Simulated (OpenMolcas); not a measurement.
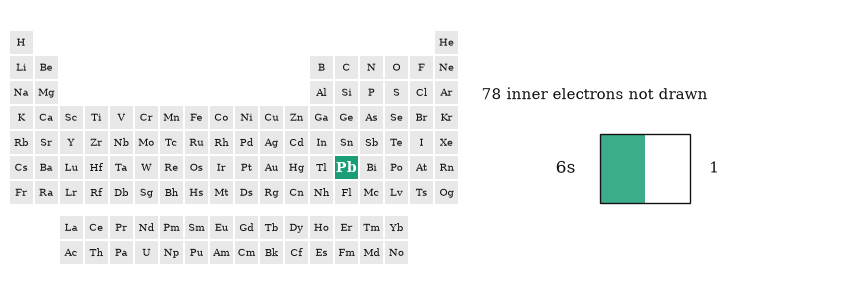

**Figure 1.** Left, the place of lead in the periodic table; right, the outer shells of the leading configuration of the lowest level: a box for each of the 2l + 1 orbitals, shaded by the share of the shell that is filled, with the electron count at the right.

## Pb³⁺: multiconfigurational calculation

- system: Pb³⁺.
- method: state-averaged SS-CASPT2, IPEA shift 0.15, imaginary shift 0.05 hartree, closed shells 5d correlated, active space 1 electron in the shells 6s 6p, basis ANO-RCC-VTZP, X2C scalar Hamiltonian, spin-orbit coupling by RASSI with atomic mean-field integrals (OpenMolcas)

## The input
```
&GATEWAY
Coord
1

Pb 0.0 0.0 0.0
Basis=ANO-RCC-VTZP
Group=XYZ
NoMove
AngMom=0.0 0.0 0.0
AMFI
RX2C
&SEWARD
&RASSCF
FileOrb=start.orb
Symmetry=1
Spin=2
nActEl=1 0 0
Inactive=20 19
Ras2=1 3
CIRoot=1 1 1
SDav=1
CIMx=300
Iter=120 100
PrWF=0.3
OrbListing=Nothing
MaxOrb=0
Atom
>>> COPY $Project.JobIph JOB001
&RASSCF
FileOrb=start.orb
Symmetry=2
Spin=2
nActEl=1 0 0
Inactive=20 19
Ras2=1 3
CIRoot=3 3 1
SDav=3
CIMx=300
Iter=120 100
PrWF=0.3
OrbListing=Nothing
MaxOrb=0
Atom
>>> COPY $Project.JobIph JOB002
&RASSI
NrOfJobIphs=2 1 3
1
1 2 3
IphNames
JOB001
JOB002
EJob
SpinOrbit
DIPRint=1.0
SOCoupling=1000.0
Subsets=2
MEES
Property=10
'ANGMOM' 1 'ANGMOM' 2 'ANGMOM' 3 'MLTPL  1' 1 'MLTPL  1' 2 'MLTPL  1' 3
'AMFI' 1 'AMFI' 2 'AMFI' 3 'MLTPL  2' 6
SOProperty=3
'ANGMOM' 1 'ANGMOM' 2 'ANGMOM' 3
>>> COPY JOB001 $Project.JobIph
&CASPT2
Multistate=1 1
Frozen=15 19
IPEA=0.15
Imaginary=0.05
MaxIter=60
WThr=0.0 0.3 0.05
PrWF=0.5
NoMix
>>> COPY JOB002 $Project.JobIph
&CASPT2
Multistate=3 1 2 3
NoMult
Frozen=15 19
IPEA=0.15
Imaginary=0.05
MaxIter=60
WThr=0.0 0.3 0.05
PrWF=0.5
NoMix
```

The file start.orb holds starting orbitals from an earlier step. A driver script formed the levels outside the program, from RASSI's spin-orbit matrix and the CASPT2 energies (for multi-state variants, the effective Hamiltonian), averaged over the components of each term or state. The log and the time are those of the CASPT2 step.

Launched with:
```bash
OMP_NUM_THREADS=1 MOLCAS_MEM=2252 MOLCAS_PROJECT=a pymolcas a.inp > a.log  # once for each step of the input, in one work folder
```

## The program's output (extracts)
```
--- CASPT2 ---
Orbital specifications:
      -----------------------

      Symmetry species                           1   2
                                                ag  au
      Frozen orbitals                           15  19
      Inactive orbitals                          5   0
      Active orbitals                            1   3
      Secondary orbitals                        30  20
      Deleted orbitals                           0   0
      Number of basis functions                 51  42
Type of calculation                        SS-CASPT2
      Fock operator                              state-specific
      IPEA shift                                 0.15
      Real shift                                 0.00
      Imaginary shift                            0.05
      The input orbitals will be transformed to quasi-canonical
Reference energy:      -20882.4185962296
      E2 (Non-variational):      -0.3507990374
      Shift correction:          -0.0000321537
      E2 (Variational):          -0.3508311911
      Total energy:          -20882.7694274207
      Residual norm:              0.0000004437
      Reference weight:           0.94115
      Contributions to the CASPT2 correlation energy
      Active & Virtual Only:         -0.0000000000
      One Inactive Excited:          -0.0600358038
      Two Inactive Excited:          -0.2907632335
::    CASPT2 Root  1     Total energy: -20882.76942742
--- CASPT2 ---
Orbital specifications:
      -----------------------

      Symmetry species                           1   2
                                                ag  au
      Frozen orbitals                           15  19
      Inactive orbitals                          5   0
      Active orbitals                            1   3
      Secondary orbitals                        30  20
      Deleted orbitals                           0   0
      Number of basis functions                 51  42
Type of calculation                        SS-CASPT2
      Fock operator                              state-specific
      IPEA shift                                 0.15
      Real shift                                 0.00
      Imaginary shift                            0.05
      The input orbitals will be transformed to quasi-canonical
Reference energy:      -20882.0143813638
      E2 (Non-variational):      -0.3336282590
      Shift correction:          -0.0000345717
      E2 (Variational):          -0.3336628307
      Total energy:          -20882.3480441945
      Residual norm:              0.0000001432
      Reference weight:           0.94310
      Contributions to the CASPT2 correlation energy
      Active & Virtual Only:         -0.0000000000
      One Inactive Excited:          -0.0427534173
      Two Inactive Excited:          -0.2908748417
Reference energy:      -20882.0143813638
      E2 (Non-variational):      -0.3336282590
      Shift correction:          -0.0000345717
      E2 (Variational):          -0.3336628307
      Total energy:          -20882.3480441945
      Residual norm:              0.0000001432
      Reference weight:           0.94310
      Contributions to the CASPT2 correlation energy
      Active & Virtual Only:         -0.0000000000
      One Inactive Excited:          -0.0427534173
      Two Inactive Excited:          -0.2908748417
::    CASPT2 Root  1     Total energy: -20882.34804419
::    CASPT2 Root  2     Total energy: -20882.34804419
::    CASPT2 Root  3     Total energy: -20882.34804419
```

## Spin-orbit levels, grouped by J and assigned

| Configuration | Level | E (eV) | LS purity (%) | Landé g |
| --- | --- | --- | --- | --- |
| 6s | ²S₁/₂ | 0 | 100 | 2.002 |
| 6p | ²P°₁/₂ | 10.08 | 100 | 0.666 |
| 6p | ²P°₃/₂ | 12.16 | 100 | 1.334 |

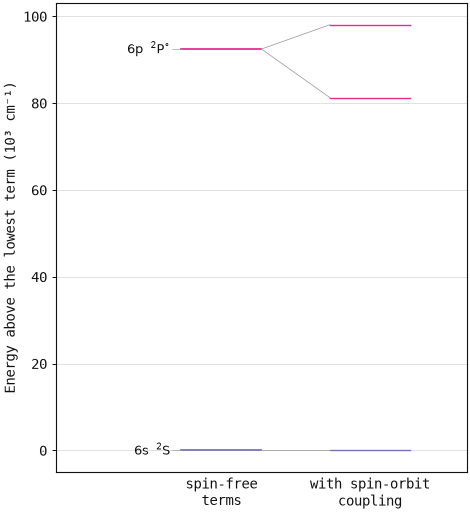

**Figure 2.** Terms of Pb³⁺ (lead, Z = 82) without and with spin-orbit coupling; the J values are left off. 6s ²S (at 0) gives the one level J = 1/2; 6p ²P° (at 92,500 cm⁻¹) splits over 16,800 cm⁻¹ into J = 1/2, 3/2 from the bottom up (normal). The ground level lies 0 below the lowest term.

## Key numbers

- outcome: converged
- lowest level: 6s ²S₁/₂
- first excited level: 6p ²P°₁/₂, 81,277 cm⁻¹
- energy of the lowest spin-free term: −20882.76943 hartree
- energy of the lowest spin-orbit level: −20882.76943 hartree
- CASPT2 correlation energy: −0.3508 hartree
- largest spread among components of a term: 0.0 cm⁻¹
- lowest reference weight: 0.941
- hardware: 1 thread of Intel Xeon (Emerald Rapids), 360 GiB of memory available, shared host
- wall time: 1.5 s

## Notes

To bear in mind: spin-orbit splittings of 6p ions too small.
